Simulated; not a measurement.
# Single-point calculation, with input and output: ZnSe

The run: single-point calculation of ZnSe (2 atoms in the cell). Method and program: DFT PBE, scalar-relativistic, plane waves, PAW, no spin polarisation.

The structure derives from an entry of the Crystallography Open Database. Figures and captions count atoms from 1; the log counts them from 0 in places.

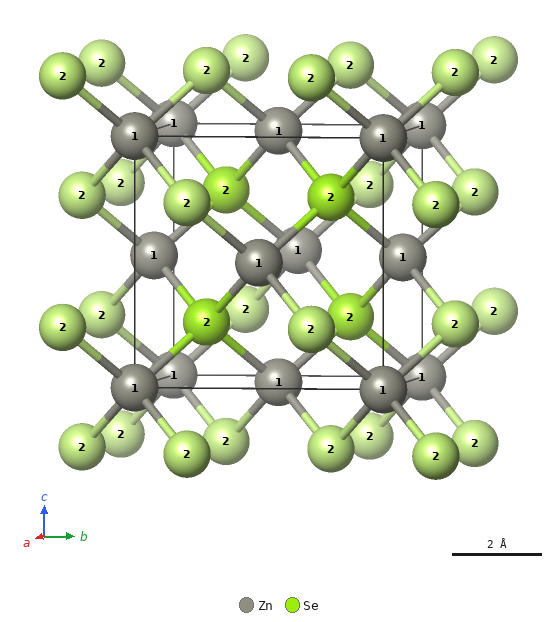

*The structure as given in the input (ball-and-stick view of the cell 4 times as large as that of the calculation, set on its symmetry axes, seen at an oblique angle; neighbours outside the cell are drawn fainter; atoms are numbered from 1 in the order of the input).*

The input:
```yaml
crystal:
  lattice:
    - [0.0, 2.8338, 2.8338]
    - [2.8338, 0.0, 2.8338]
    - [2.8338, 2.8338, 0.0]
  atoms:
    - { symbol: Zn, position: [0.0, 0.0, 0.0] }
    - { symbol: Se, position: [0.25, 0.25, 0.25] }
basis:
  ecutwfc: 420
  ecutrho_ratio: 4
kpoints:
  mp_grid: { grid: [8, 8, 8] }
hamiltonian:
  xc: pbe
scf:
  occupations: { method: gaussian, width: 0.05 }
output:
  forces: true
  stress: true
  eigenvalues: true
```

Hardware: 4 threads of AMD EPYC (Zen 3), 189 GiB of memory available, shared host.

Run as:
```bash
dft run input.yaml --threads 4 --pin off --max-ram 10240MiB --backend cpu --events-out ev --progress --plain --runs-dir out
```

The program's output:
```
Engine: dft, x86_64-unknown-linux-gnu
Pseudopotentials: kind: paw
Pseudopotential: Zn, paw, valence charge 12, recommended cutoff 420 eV (normal), Zn.paw
Pseudopotential: Se, paw, valence charge 16, recommended cutoff 420 eV (normal), Se.paw
Functional definition: PBE
  parameter kappa = 0.804
  parameter beta = 0.06672455060314922
  exchange = pbe_x(kappa = kappa, mu = beta*pi^2/3)
  correlation = pbe_c(beta = beta)
Crystal: 2 atoms, lattice volume = 45.513 Å³
Basis set: ecut = 420 eV, 893 PW (Γ), exchange–correlation on 54×54×54 points (8 copies of the dense FFT grid, shifted against one another)
Bands: 18, of which v1, the nominal top of the filled ones, is band 14 counted from 1 (13 counted from 0)
Symmetry: 24 space group operations
Space group: F-43m (ITA 216), of the structure as read, at distance tolerance 3.6e-5 Å
k-points: 29 of 512 (time reversal used)
Non-local potential: Zn, projectors of the file, l = 0: 2, l = 1: 2, l = 2: 3, l = 3: 1
Non-local potential: Se, projectors of the file, l = 0: 2, l = 1: 2, l = 2: 3, l = 3: 1
PAW form: soft (Blöchl's): semilocal exchange-correlation on the pseudo side does not see the compensation charge
PAW one-centre angular grid: Zn, 590 points (default); XC on 64 Gauss nodes
PAW one-centre angular grid: Se, 590 points (default); XC on 64 Gauss nodes
Initial density: superposition of atomic densities (neutral atoms: chi_scale 0, normalization atom), corrected by the library's trained network
Initial wavefunctions: pseudopotential atomic-orbital guess
Functional: x = pbe(κ = 0.804, μ = 0.2195149727645171), c = pbe(β = 0.06672455060314922)
SCF iter   1: F=—  HF=-8789.526417 eV  |F-HF|=—  |Δ(HF+E_count)|=         —  Δρ=7.91e-4  dr2=4.17e-4  ethr=1.77e-3  ⟨swp⟩=5.6  Hψ=2632  notcnv=0
preconditioner: auto → none  [insulator: Δε(μ)=1.281 eV  Ē_g=11.918 eV  σ=0.050 eV  W_gap=1.00  n_scr=14 (ndim 8)  ℏωp=23.4 eV  f_vac=0.121  D(μ)=0.00/eV (n_scr^D=0)  ε∞_Penn≈4.8]
SCF iter   2: F=—  HF=-8789.526239 eV  |F-HF|=—  |Δ(HF+E_count)|=   1.78e-4  Δρ=3.63e-4  dr2=3.24e-5  ethr=1.49e-6  ⟨swp⟩=2.1  Hψ=1147  notcnv=0
SCF iter   3: F=—  HF=-8789.526260 eV  |F-HF|=—  |Δ(HF+E_count)|=   2.04e-5  Δρ=1.73e-4  dr2=7.27e-6  ethr=1.16e-7  ⟨swp⟩=2.0  Hψ=818  notcnv=0
SCF iter   4: F=—  HF=-8789.526260 eV  |F-HF|=—  |Δ(HF+E_count)|=   4.02e-8  Δρ=7.75e-5  dr2=1.04e-6  ethr=2.60e-8  ⟨swp⟩=2.0  Hψ=754  notcnv=0
SCF iter   5: F=—  HF=-8789.526263 eV  |F-HF|=—  |Δ(HF+E_count)|=   3.61e-6  Δρ=1.78e-5  dr2=2.21e-7  ethr=3.73e-9  ⟨swp⟩=2.0  Hψ=928  notcnv=0
SCF iter   6: F=-8789.526263 eV  HF=-8789.526263 eV  |F-HF|=5.19e-9  |Δ(HF+E_count)|=   9.42e-9  Δρ=4.30e-6  dr2=7.55e-9  ethr=3.57e-10  ⟨swp⟩=5.7  Hψ=2448  notcnv=0
SCF 1 converged in 6 iterations: F = -8789.526263 eV  dr2 = 7.55e-9
  greatest PAW one-centre occupation: 1.000 electrons in one spin orbital (limit 2), on the Se atom at site 1 (counted from 0), in its partial waves of l = 2
```

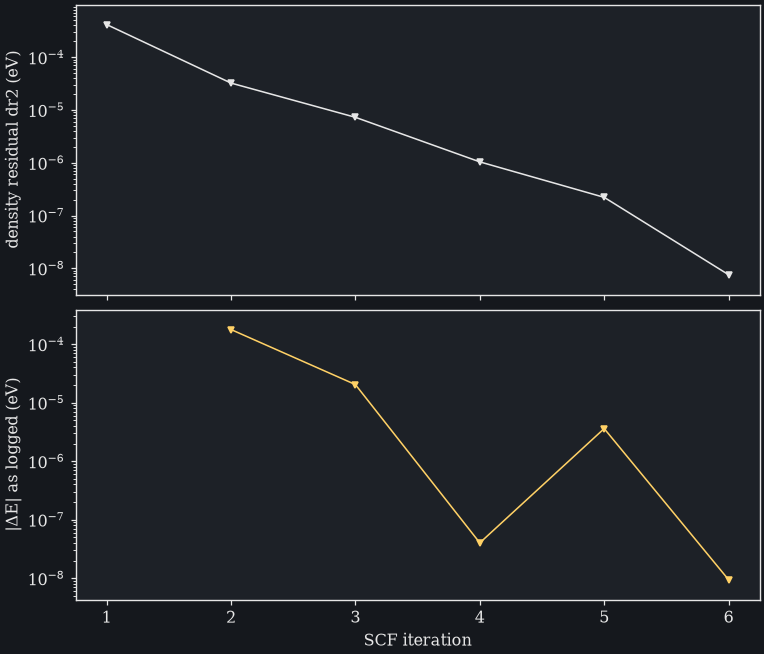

*Convergence of the self-consistent field: density residual dr2 and size of the energy change against the SCF iteration.*

The residual falls at every step.

```
SCF converged after 6 iterations
Free energy (F): -8789.526263 eV
Harris-Foulkes:  -8789.526263 eV  (|F-HF|=5.19e-9)
Internal energy: -8789.526263 eV  (E = F + TS)
E sigma→0 (E₀):  -8789.526263 eV
Fermi energy:    7.423602 eV
--- Per-component energies (eV) ---
  E_band       = -381.436575
  E_kinetic    = 250.143412
  E_local      = -4390.918418  (includes V_loc(G=0)·N_el)
  E_nonlocal   = 18.352598
  E_hartree    = 2034.686506
  E_xc         = -241.517737
  E_vxc        = -150.310798  (∫ρ·V_xc dr)
  E_paw        = -3739.328889  (= ΣΔE_a)
  E_vpaw       = -178.076100  (= ΣTr[D̂ρ^β])
  E_aug_tail   = -0.000889  (compensation charges beyond the density's cutoff)
  E_ewald      = -2720.942845
  E_smearing   = -0.000000  (= −TS)
  E_closure    = 0.000000  (closes the sum)
  Σ components = -8789.526263   (vs F -8789.526263, Δ=0.00e0)
--- Forces (eV/Å), atoms counted from 1 ---
  atom   1  Zn     0.00000000    -0.00000000     0.00000000
  atom   2  Se    -0.00000000     0.00000000     0.00000000
  max |Σ_I F_I| component: 1.34e-16 eV/Å
--- Stress (GPa, compression-positive) ---
        2.103983       0.000000      -0.000000
        0.000000       2.103983       0.000000
       -0.000000       0.000000       2.103983
  P = ⅓ Tr σ = 2.1040 GPa (21.040 kbar)
--- Band table (eV; the first three rows and the last of 29) ---
  k-point 0: bands = ["-40.0717", "-40.0717", "-40.0717", "-40.0673", "-40.0673", "-6.4838", "0.2398", "0.2398", "0.2398", "0.6112", "0.6112", "6.7785", "6.7785", "6.7785", "8.0666", "12.5892", "12.5892", "12.5892"]
  k-point 1: bands = ["-40.0717", "-40.0717", "-40.0717", "-40.0673", "-40.0673", "-6.3832", "0.2468", "0.2557", "0.2557", "0.6098", "0.6098", "5.4625", "6.6266", "6.6266", "9.0520", "12.5288", "12.8428", "12.8428"]
  k-point 2: bands = ["-40.0717", "-40.0716", "-40.0716", "-40.0673", "-40.0673", "-6.1218", "0.2906", "0.2906", "0.3021", "0.6112", "0.6112", "3.7350", "6.3020", "6.3020", "9.5268", "13.2210", "13.2210", "13.3433"]
  k-point 28: bands = ["-40.0717", "-40.0716", "-40.0714", "-40.0673", "-40.0672", "-5.4219", "0.3574", "0.4476", "0.5782", "0.5812", "0.9106", "2.0961", "4.0184", "4.1172", "12.2611", "12.3314", "13.7486", "14.4919"]
```

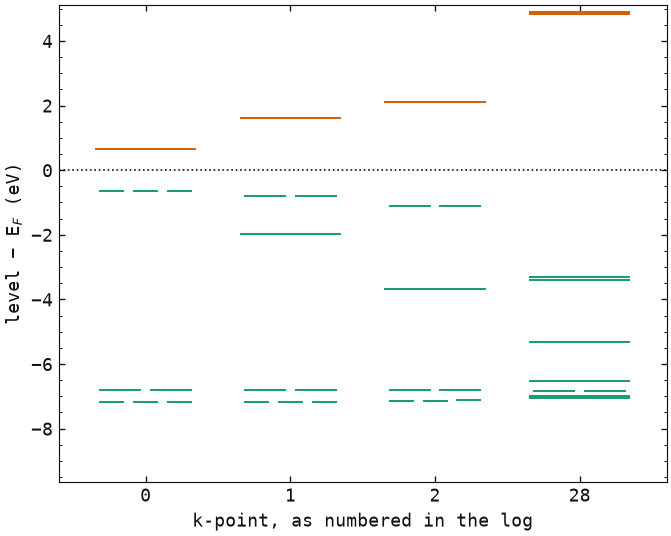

*Kohn–Sham levels near the Fermi level (dotted) at the few k-points that the log prints; levels within 0.02 eV of each other stand side by side.*

Among these points the highest filled and lowest empty levels are 1.29 eV apart, which is the gap on the mesh.

Key numbers:

```json
{"quantity": "outcome", "value": "converged"}
{"quantity": "space group (tolerance 0.01 Å)", "value": "F-43m (216)"}
{"quantity": "electrons treated", "value": "28"}
{"quantity": "free energy", "value": "−8789.5263 eV"}
{"quantity": "Fermi energy", "value": "7.424 eV"}
{"quantity": "gap on the k-point mesh", "value": "1.29 eV"}
{"quantity": "pressure", "value": "2.10 GPa"}
{"quantity": "largest force (length of the vector)", "value": "under 0.001 eV/Å"}
{"quantity": "wall time", "value": "4.4 s (CPU time 4.1 s)"}
{"quantity": "peak memory", "value": "0.35 GiB"}
```
